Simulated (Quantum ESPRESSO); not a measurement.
# Infrared lines of NaF

Villiaumite (NaF) in the cubic space group Fm3̄m, with a = 4.524 Å. The modes were computed with LDA in Quantum ESPRESSO (a plane-wave cutoff of 612 eV and 8 × 8 × 8 k-points), at the computed lattice constants. Each line is drawn with a width of 8 cm⁻¹, chosen for the plot; the lines are those of transverse modes, and the longitudinal ones of polar modes lie higher.

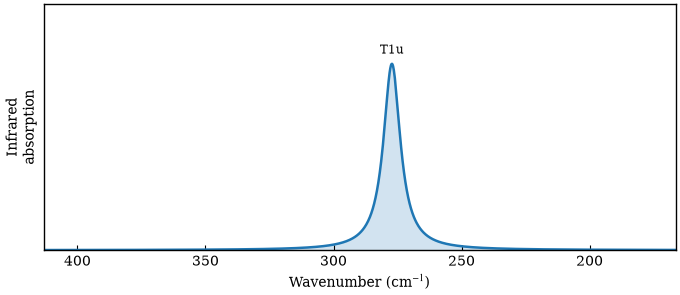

With two atoms in the primitive cell there are 3 optical modes. The two transverse ones lie at 277.2 cm⁻¹; the longitudinal one is lifted by its electric field.

Wall times in the study that this comes from, which may hold more runs than are used here (LDA, NaF, 2 atoms, k-mesh 8×8×8, cutoff 45 Ry), on shared hosts:

| program | run | q-mesh | hardware | wall time |
| --- | --- | --- | --- | --- |
| Quantum ESPRESSO's pw.x | SCF | – | 2 MPI ranks of AMD EPYC 9R14 (Zen 4) | 2.2 s |
| Quantum ESPRESSO's ph.x | phonons by linear response | 4×4×4 | 2 MPI ranks of AMD EPYC 9R14 (Zen 4) | 5.7 min |
| Quantum ESPRESSO's dynmat.x | zone-centre modes, IR and Raman | – | 1 thread of AMD EPYC 9R14 (Zen 4) | 0.63 s |

Each time is that of one step. Some steps read the files of earlier runs, which need not all be listed here.

[This study's Quantum ESPRESSO runs used version 7.5.]
